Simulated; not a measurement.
**Fe3S4 (Smythite): parallel and opposed starts**

Does Fe3S4 (Smythite) prefer parallel or opposed moments?

Calculated with an electronic-structure code; LDA with U = 4.5 eV on Fe d; plane-wave spin-polarised DFT, collinear, default PAW files, self-consistent single point.

### 1. Set-up

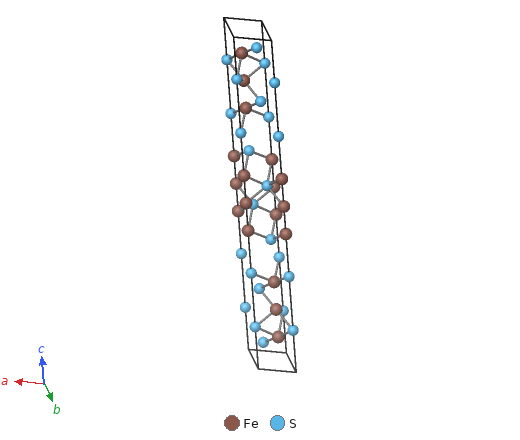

Start, viewed from a free direction; iron brown, sulfur blue. This picture shows the conventional cell, with its axes. Bonds to atoms that aren't drawn are left out. Some periodic images of atoms are drawn too.

### 2. Start 1: ferro +++

The first start has every moment pointing the same way.

Contents of input.yaml:

```yaml
crystal:
  lattice:
    - [1.735, 1.001702717, 11.5]
    - [-1.735, 1.001702717, 11.5]
    - [0.0, -2.0034054341, 11.5]
  atoms:
    - { symbol: Fe, position: [0.5, 0.5, 0.5], spin: 4.0 }
    - { symbol: Fe, position: [0.4171, 0.4171, 0.4171], spin: 4.0 }
    - { symbol: Fe, position: [0.5829, 0.5829, 0.5829], spin: 4.0 }
    - { symbol: S, position: [0.2888, 0.2888, 0.2888] }
    - { symbol: S, position: [0.7112, 0.7112, 0.7112] }
    - { symbol: S, position: [0.127, 0.127, 0.127] }
    - { symbol: S, position: [0.873, 0.873, 0.873] }
magnetization:
  spin_polarized: true
kpoints:
  mp_grid: { grid: [10, 10, 10] }
hamiltonian:
  xc: lda
  hubbard:
    sites: [{ species: Fe, l: d, u_eff: 4.5 }]
    projectors: ortho-atomic
scf:
  occupations: { method: fermi_dirac, width: 0.05 }
checkpoint:
  write: ground.run
  compress: false
  write_wavefunctions: false
  write_every: 100000
output:
  write_density: true
  write_potential: true
  elf: true
  volumetric_format: npy
```

Command:

```sh
$ dft run input.yaml --threads 4 --pin off --max-ram 8192MiB --backend cpu --events-out ev --progress --plain --runs-dir out
```

Numbers of over 12 decimals in the logs are rounded to 6 here.

Log:

```text
basis.fft_grid_basis auto: the FFT boxes are laid along the combinations [[1, -1, 0], [0, 1, 0], [0, -1, 1]] of the cell's own vectors, 3.470, 11.673 and 3.470 Å long. The dense box has 24×80×24 points. Along the cell's own vectors, as sized, it would have 80×80×80, 11.11 times as many. Of the 12 symmetry operations that the crystal satisfies within crystal.symmetry.tolerance (time reversal apart; of a slab, those th [...]
Engine: dft, aarch64-unknown-linux-gnu
Pseudopotentials: kind: paw
Pseudopotential: Fe, paw, valence charge 16, recommended cutoff 420 eV (normal), Fe.paw
Pseudopotential: S, paw, valence charge 6, recommended cutoff 420 eV (normal), S.paw
Functional definition: SPW92
  exchange = slater_x
  correlation = pw_c
Crystal: 7 atoms, lattice volume = 119.919 Å³
Basis set: ecut = 420 eV, 2325 PW (Γ), FFT grids on a1−a2, a2, −a2+a3
Bands: 51, of which v1, the nominal top of the filled ones, is band 36 counted from 1 (35 counted from 0)
Symmetry: 12 space group operations
Space group: R-3m (ITA 166), of the structure as read, at distance tolerance 4.9e-5 Å
Magnetic group: BNS 166.97 (UNI 1327), of the structure as read, at distance tolerance 4.9e-5 Å
k-points: 116 of 1000
Non-local potential: Fe, projectors of the file, l = 0: 3, l = 1: 2, l = 2: 3, l = 3: 1
Non-local potential: S, projectors of the file, l = 0: 2, l = 1: 2, l = 2: 2
PAW form: soft (Blöchl's): semilocal exchange-correlation on the pseudo side does not see the compensation charge
PAW frozen core: Fe, regenerated for the run's functional, and the local potential with it (the file was generated under x = pbe(κ = 0.804, μ = 0.219515), c = pbe(β = 0.066725))
PAW frozen core: S, regenerated for the run's functional, and the local potential with it (the file was generated under x = pbe(κ = 0.804, μ = 0.219515), c = pbe(β = 0.066725))
PAW one-centre angular grid: Fe, 590 points (default); XC on 64 Gauss nodes
PAW one-centre angular grid: S, 110 points (default); XC on 64 Gauss nodes
Initial density: superposition of atomic densities (chi_scale 0.1, normalization cell, long waves kept (reshape's long-wave potential 0.44 eV rms))
Starting moments: Σ|m| = 12 μB on 3 of 7 sites
Initial wavefunctions: pseudopotential atomic-orbital guess
Functional: x = slater, c = lda
SCF iter   1: F=—  HF=-16730.045141 eV  |F-HF|=—  |Δ(HF+E_count)|=         —  Δρ=5.52e-2 (↑2.04e-2 ↓5.52e-2)  dr2=7.09e0  dr2_m=7.59e-1  M=12.744 μB ∫|m|=12.744 μB  β_m=0.30  ethr=3.10e-3  ⟨swp⟩=7.2  Hψ=47948  notcnv=0  defer=95
preconditioner: auto → Kerker (q_TF=auto, 2.506 Å⁻¹)  [metal: Δε(μ)=0.002 eV  Ē_g=9.757 eV  σ=0.050 eV  W_gap=0.01  n_scr=38 (ndim 8)  ℏωp=23.5 eV  f_vac=0.022  D(μ)=6.37/eV (n_scr^D=58)]
[...]
WARN: an SCF from ferrimagnetic starting moments (-4.00, 4.00, 4.00, 0.00, 0.00, 0.00, 0.00 Bohr magnetons, atom by atom) was not made, by what the run has read of turns of its moments that order reads lower: the deck asks for what bars it, or types moments that do (magnetization.spin_polarized, in the input reference, names some of the keys), or the run goes by scf.lower_state_search: light, the default, which as a rule tries one only behind a close that has lost an order of both signs, or on which an open d or half-filled 4f shell of a PAW file has lost a moment that was set nearer to Hund's than to what is left; [rest of the remark cut]
SCF converged after 24 iterations
Magnetization: 13.0765 μB (42.5382 up, 29.4618 down)
Absolute magnetization: 13.0770 μB (∫|ρ↑−ρ↓|, with the PAW one-centre terms)
Spin contamination: 0.0944 ħ² per cell (⟨S²⟩ above its minimum at these occupations)
Per-site moments (μB) at R_I (Å): [(3.385300, 1.000806), (3.650452, 0.997340), (3.650452, 0.997340), (0.351672, 0.997340), (0.351672, 0.997340), (0.257248, 1.000806), (0.257248, 1.000806)]
Free energy (F): -16730.947113 eV
Harris-Foulkes:  -16730.947113 eV  (|F-HF|=2.69e-8)
Internal energy: -16730.907683 eV  (E = F + TS)
E sigma→0 (E₀):  -16730.927398 eV
Entropy (-TS):   -0.039429 eV (-5.633 meV/atom)
Fermi energy:    9.344586 eV
--- Per-component energies (eV) ---
  E_band       = -1110.463049
  E_kinetic    = 1453.727196
  E_local      = -12131.695706  (includes V_loc(G=0)·N_el)
  E_nonlocal   = 813.285442
  E_hartree    = 5255.235121
  E_xc         = -728.002887
  E_vxc        = -794.726664  (∫ρ·V_xc dr)
  E_hubbard    = 4.804858  (on-site DFT+U / exact-exchange correction)
  E_vhub       = -33.184632  (the Hubbard potential's part of the band-sum identity)
  E_paw        = -6200.815083  (= ΣΔE_a)
  E_vpaw       = -928.343589  (= ΣTr[D̂ρ^β])
  E_aug_tail   = 0.002596  (compensation charges beyond the density's cutoff)
  E_ewald      = -5199.266619
  E_core_change = 1.817397  (= ΣΔE_core)
  E_smearing   = -0.039429  (= −TS)
  E_closure    = -0.000000  (closes the sum)
  Σ components = -16730.947113   (vs F -16730.947113, Δ=0.00e0)
--- Band table (eV; the first three rows and the last of 232) ---
  k-point 0 ↑: bands = [... 32 lower, 5.6107, 6.4857, 7.9030, 7.9030, 8.5864, 8.8121, 8.8121, 9.6514, ... 11 higher]
  k-point 1 ↑: bands = [... 32 lower, 5.7300, 6.5072, 7.4018, 7.7454, 8.1888, 8.6833, 8.7021, 9.1318, ... 11 higher]
  k-point 2 ↑: bands = [... 32 lower, 5.7423, 6.1437, 6.7600, 7.3052, 7.4798, 7.9680, 8.1747, 8.3535, ... 11 higher]
  k-point 115 ↓: bands = [... 32 lower, 9.9178, 10.2259, 10.6539, 10.6539, 10.7644, 10.8330, 10.8330, 11.2719, ... 11 higher]
Occupation matrices written to <dir>
Error: SIGTERM received: cancelled ahead of the end of the searches for a lower state and the checks behind the self-consistent cycle: the result that stood is reported, with what was made of it, and may lie above the state on which the run would have ended. A resume of <dir> goes on from the state saved last, or from a result that was left at `state.next`, and makes the searches and checks that nothing else bars: give the resume the same folder of runs
Name the folder of runs with --runs-dir
```

Run time: 11 min. Hardware: 4 threads of Arm Neoverse V1, shared host; peak memory 2.9 GiB.

The run was cut off at its time limit.

The program's message: “Error: SIGTERM received: cancelled ahead of the end of the searches for a lower state and the checks behind the self-consistent cycle: the result that stood is reported, with what was made of it, and …”

### 3. Run 2 (ferri +−−)

Opposed moments come next; the k mesh has the same density, so that energies compare.

input.yaml, the sections that differ from step 2:

```yaml
crystal:
  lattice:
    - [1.735, 1.001702717, 11.5]
    - [-1.735, 1.001702717, 11.5]
    - [0.0, -2.0034054341, 11.5]
  atoms:
    - { symbol: Fe, position: [0.5, 0.5, 0.5], spin: 4.0 }
    - { symbol: Fe, position: [0.4171, 0.4171, 0.4171], spin: -4.0 }
    - { symbol: Fe, position: [0.5829, 0.5829, 0.5829], spin: -4.0 }
    - { symbol: S, position: [0.2888, 0.2888, 0.2888] }
    - { symbol: S, position: [0.7112, 0.7112, 0.7112] }
    - { symbol: S, position: [0.127, 0.127, 0.127] }
    - { symbol: S, position: [0.873, 0.873, 0.873] }
# magnetization, kpoints, hamiltonian, scf, checkpoint: as in step 2
# output: removed
```

Log:

```text
[...]
Crystal: 7 atoms, lattice volume = 119.919 Å³
Basis set: ecut = 420 eV, 2325 PW (Γ), FFT grids on a1−a3, a2−a3, a3
Bands: 51, of which v1, the nominal top of the filled ones, is band 36 counted from 1 (35 counted from 0)
Symmetry: 12 space group operations
[...]
k-points: 116 of 1000
[...]
Starting moments: Σ|m| = 12 μB on 3 of 7 sites
[...]
SCF iter   1: F=—  HF=-16730.342665 eV  |F-HF|=—  |Δ(HF+E_count)|=         —  Δρ=5.38e-2 (↑5.38e-2 ↓3.96e-2)  dr2=8.07e0  dr2_m=1.07e0  M=-5.809 μB ∫|m|=12.090 μB  β_m=0.30  ethr=3.10e-3  ⟨swp⟩=6.8  Hψ=48155  notcnv=0  defer=118
[...]
SCF iter  22: F=-16731.554408 eV  HF=-16731.554408 eV  |F-HF|=5.43e-9  |Δ(HF+E_count)|=  6.91e-10  Δρ=1.03e-6 (↑1.03e-6 ↓9.00e-7)  dr2=6.96e-9  dr2_m=2.28e-10  M=-5.710 μB ∫|m|=12.255 μB  ethr=6.37e-11  ⟨swp⟩=1.0  Hψ=26335  notcnv=0
SCF 1 converged in 22 iterations: F = -16731.554408 eV  dr2 = 6.96e-9
[...]
Symmetry: 4 space group operations
k-points: 282 of 1000
[...]
iter 1 solved again at ethr=9.66e-12 eV; its pass at ethr=1.39e-6 eV (dr2=6.95e-9 eV) is discarded
[...]
SCF iter   5: F=-16731.554408 eV  HF=-16731.554408 eV  |F-HF|=2.68e-8  |Δ(HF+E_count)|=   8.42e-9  Δρ=9.78e-7 (↑7.64e-7 ↓9.78e-7)  dr2=2.88e-8  dr2_m=1.54e-10  M=-5.710 μB ∫|m|=12.255 μB  ethr=9.64e-12  ⟨swp⟩=1.0  Hψ=67819  notcnv=0
SCF 2 converged in 5 iterations: F = -16731.554408 eV  dr2 = 2.88e-8
SCF converged after 22 iterations
an eigenvalue changed by more than its tolerance at an iteration that met the thresholds in force, so the SCF went on 1 time: the last check found none over its tolerance
Magnetization: -5.7098 μB (33.1451 up, 38.8549 down)
Absolute magnetization: 12.2552 μB (∫|ρ↑−ρ↓|, with the PAW one-centre terms)
[...]
Per-site moments (μB) at R_I (Å): [(3.140818, 1.000806), (-3.635854, 0.997340), (-3.635854, 0.997340), (-0.365375, 0.997340), (-0.365375, 0.997340), (-0.087307, 1.000806), (-0.087307, 1.000806)]
Free energy (F): -16731.554408 eV
[...]
Internal energy: -16731.533245 eV  (E = F + TS)
E sigma→0 (E₀):  -16731.543826 eV
Entropy (-TS):   -0.021164 eV (-3.023 meV/atom)
Fermi energy:    9.474977 eV
[...]
Occupation matrices written to <dir>
```

The job ended after 97 s (4 threads; peak memory 2.6 GiB; 6.3 min of CPU time).

Site moment by atom:

| atom | site moment (μB) |
| --- | --- |
| Fe1 | 3.14 |
| Fe2 | -3.64 |
| Fe3 | -3.64 |
| S4 | -0.37 |
| S5 | -0.37 |
| S6 | -0.09 |
| S7 | -0.09 |

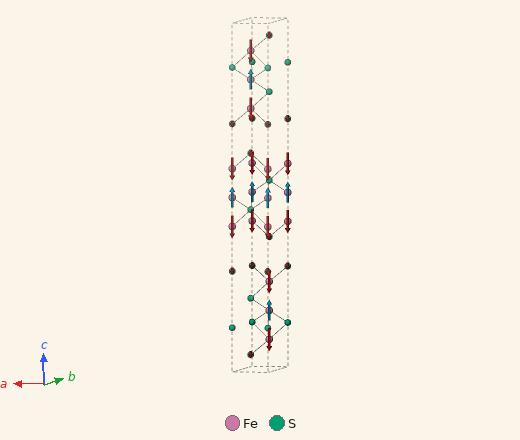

Site moment as arrows, the longest 3.64 μB. Up and down stand for the sign. Arrows give size and sign along the axis of quantisation, drawn up and down the page. Each arrow also spans its atom, so small moments look longer than they are. The two directions have two colours. Bonds to atoms that aren't drawn are left out. Some periodic images of atoms are drawn too.

The run ends ferrimagnetic, with moments up to 3.64 μB.

### 4. Order 3, typed as antiferro q=(0,0,1/2) +−+−−+

Wavevectors q are in fractions of the reciprocal vectors of the first cell as typed.

To compare like with like, the orbital state of the lowest run so far is carried over.

The cell is doubled to 14 atoms to hold this order.

Contents of input.yaml:

```yaml
crystal:
  lattice:
    - [1.735, 1.001702717, 11.5]
    - [-1.735, 1.001702717, 11.5]
    - [0.0, -4.0068108682, 23.0]
  atoms:
    - { symbol: Fe, position: [0.5, 0.5, 0.25], spin: 4.0 }
    - { symbol: Fe, position: [0.5, 0.5, 0.75], spin: -4.0 }
    - { symbol: Fe, position: [0.4171, 0.4171, 0.20855], spin: 4.0 }
    - { symbol: Fe, position: [0.4171, 0.4171, 0.70855], spin: -4.0 }
    - { symbol: Fe, position: [0.5829, 0.5829, 0.29145], spin: -4.0 }
    - { symbol: Fe, position: [0.5829, 0.5829, 0.79145], spin: 4.0 }
    - { symbol: S, position: [0.2888, 0.2888, 0.1444] }
    - { symbol: S, position: [0.2888, 0.2888, 0.6444] }
    - { symbol: S, position: [0.7112, 0.7112, 0.3556] }
    - { symbol: S, position: [0.7112, 0.7112, 0.8556] }
    - { symbol: S, position: [0.127, 0.127, 0.0635] }
    - { symbol: S, position: [0.127, 0.127, 0.5635] }
    - { symbol: S, position: [0.873, 0.873, 0.4365] }
    - { symbol: S, position: [0.873, 0.873, 0.9365] }
magnetization:
  spin_polarized: true
kpoints:
  mp_grid: { grid: [10, 10, 5] }
hamiltonian:
  xc: lda
  hubbard:
    occupation_matrices:
      a0_more:
        matrix:
          - [0.9754, 0.0, 0.0, 0.0, 0.0]
          - [0.0, 0.9773, 0.0, 0.0, -0.0083]
          - [0.0, 0.0, 0.9773, -0.0083, 0.0]
          - [0.0, 0.0, -0.0083, 0.9881, 0.0]
          - [0.0, -0.0083, 0.0, 0.0, 0.9881]
      a0_less:
        matrix:
          - [0.9581, 0.0, 0.0, 0.0, 0.0]
          - [0.0, 0.1954, 0.0, 0.0, 0.1091]
          - [0.0, 0.0, 0.1954, 0.1091, 0.0]
          - [0.0, 0.0, 0.1091, 0.1669, 0.0]
          - [0.0, 0.1091, 0.0, 0.0, 0.1669]
      a1_more:
        matrix:
          - [0.9977, 0.0, 0.0, 0.0, 0.0]
          - [0.0, 0.9912, 0.0, 0.0, 0.0045]
          - [0.0, 0.0, 0.9912, 0.0045, 0.0]
          - [0.0, 0.0, 0.0045, 0.9942, 0.0]
          - [0.0, 0.0045, 0.0, 0.0, 0.9942]
      a1_less:
        matrix:
          - [0.0851, 0.0, 0.0, 0.0, 0.0]
          - [0.0, 0.3954, 0.0, 0.0, -0.2017]
          - [0.0, 0.0, 0.3954, -0.2017, 0.0]
          - [0.0, 0.0, -0.2017, 0.2158, 0.0]
          - [0.0, -0.2017, 0.0, 0.0, 0.2158]
      a2_more:
        matrix:
          - [0.9977, 0.0, 0.0, 0.0, 0.0]
          - [0.0, 0.9912, 0.0, 0.0, 0.0045]
          - [0.0, 0.0, 0.9912, 0.0045, 0.0]
          - [0.0, 0.0, 0.0045, 0.9942, 0.0]
          - [0.0, 0.0045, 0.0, 0.0, 0.9942]
      a2_less:
        matrix:
          - [0.0851, 0.0, 0.0, 0.0, 0.0]
          - [0.0, 0.3954, 0.0, 0.0, -0.2017]
          - [0.0, 0.0, 0.3954, -0.2017, 0.0]
          - [0.0, 0.0, -0.2017, 0.2158, 0.0]
          - [0.0, -0.2017, 0.0, 0.0, 0.2158]
    sites:
      - { site: 0, l: d, u_eff: 4.5, starting_ns: [{ spin: up, occupation_matrix: a0_more }, { spin: down, occupation_matrix: a0_less }] }
      - { site: 1, l: d, u_eff: 4.5, starting_ns: [{ spin: up, occupation_matrix: a0_less }, { spin: down, occupation_matrix: a0_more }] }
      - { site: 2, l: d, u_eff: 4.5, starting_ns: [{ spin: up, occupation_matrix: a1_more }, { spin: down, occupation_matrix: a1_less }] }
      - { site: 3, l: d, u_eff: 4.5, starting_ns: [{ spin: up, occupation_matrix: a1_less }, { spin: down, occupation_matrix: a1_more }] }
      - { site: 4, l: d, u_eff: 4.5, starting_ns: [{ spin: up, occupation_matrix: a2_less }, { spin: down, occupation_matrix: a2_more }] }
      - { site: 5, l: d, u_eff: 4.5, starting_ns: [{ spin: up, occupation_matrix: a2_more }, { spin: down, occupation_matrix: a2_less }] }
    projectors: ortho-atomic
scf:
  occupations: { method: fermi_dirac, width: 0.05 }
  lower_state_search: "off"
checkpoint:
  write: ground.run
  compress: false
  write_wavefunctions: false
  write_every: 100000
```

Log:

```text
[...]
Crystal: 14 atoms, lattice volume = 239.838 Å³
Basis set: ecut = 420 eV, 4673 PW (Γ)
Bands: 101, of which v1, the nominal top of the filled ones, is band 72 counted from 1 (71 counted from 0)
Symmetry: 2 space group operations
[...]
k-points: 141 of 500 (time reversal used)
[...]
Starting moments: Σ|m| = 24 μB on 6 of 14 sites
[...]
electrons in the specified blocks: 38.2818 specified, 38.2076 found
  site 5 (l=d) ↓: largest change of an orbital's occupation 0.0513; electrons 1.3075 specified, 1.3143 found; spectral distance 0.0605
  site 4 (l=d) ↑: largest change of an orbital's occupation 0.0513; electrons 1.3075 specified, 1.3143 found; spectral distance 0.0605
[...]
and 4 further, of a largest change up to 0.0020
Occupation matrices written to <dir>
[key lines of the parts left out:]
SCF converged after 19 iterations
Magnetization: 0.0000 μB (72.0000 up, 72.0000 down)
Free energy (F): -33462.948469 eV
Fermi energy:    9.438300 eV
```

Run time: 3.7 min. Hardware: 4 threads; peak memory 4.8 GiB.

Site moment by atom:

| atom | site moment (μB) |
| --- | --- |
| Fe1 | 3.26 |
| Fe2 | -3.26 |
| Fe3 | 3.62 |
| Fe4 | -3.62 |
| Fe5 | -3.63 |
| Fe6 | 3.63 |
| S7 | -0.12 |
| S8 | 0.12 |
| S9 | 0.13 |
| S10 | -0.13 |
| S11 | 0.08 |
| S12 | -0.08 |
| S13 | -0.03 |
| S14 | 0.03 |

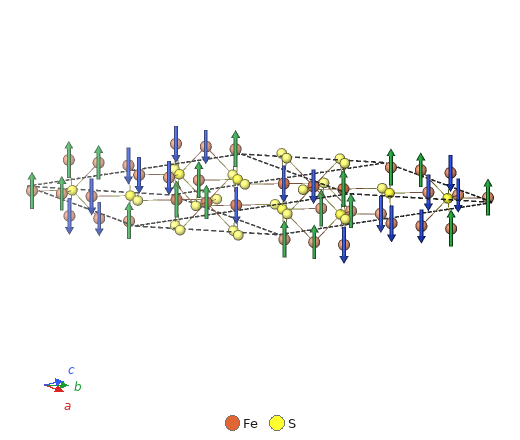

Site moment as arrows, the longest 3.63 μB. Up and down stand for the sign. Arrows give size and sign along the axis of quantisation, drawn up and down the page. The two directions have two colours. Some periodic images of atoms are drawn too.

The run ends antiferromagnetic, with moments up to 3.63 μB.

(Part 1 of 2 ends here.)

[Logs and program files are shortened in this print: banners, set-up blocks, solver, clock and traceback lines can be left out without a mark of their own.]

[Logs are printed without paths, hosts, clocks, repeated set-up lines and the standing remarks that a program may print on its own settings, such as how far it seeks lower states.]

[Hosts, paths, dates, database ids (printed as entryN), source tags and the programs' standing remarks are cut or masked in the printed files.]

[Where a cell is said to come from a database of computed structures, the database is the Materials Project.]
